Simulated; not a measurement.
# Th vacancy in ThSiO₄: how the atoms around it move

A Th vacancy in ThSiO₄, a crystal with space group I4₁/amd: neutral, in a supercell of 47 atoms. The atoms were relaxed with PBEsol.

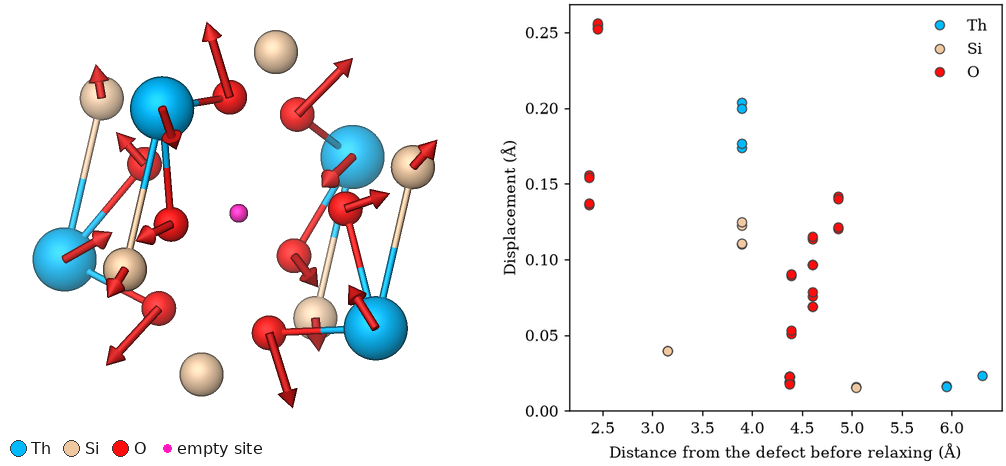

Left: the surroundings of the defect before relaxing, with arrows 6 times as long as the displacements. Right: how far each atom moves.

The nearest neighbours of the empty site are eight O. Their distance from it grows from 2.41 to 2.58 Å on average. The largest displacement is 0.26 Å; beyond 4.8 Å, half the shortest distance between a defect and its periodic image, no atom moves by more than 0.15 Å.

Cost of the run (relaxation of atoms, PBEsol, Th7Si8O32, 47 atoms, k-mesh 1×1×1, cutoff 420 eV): 53 s of wall time on 4 threads of Arm Neoverse V1, shared host.
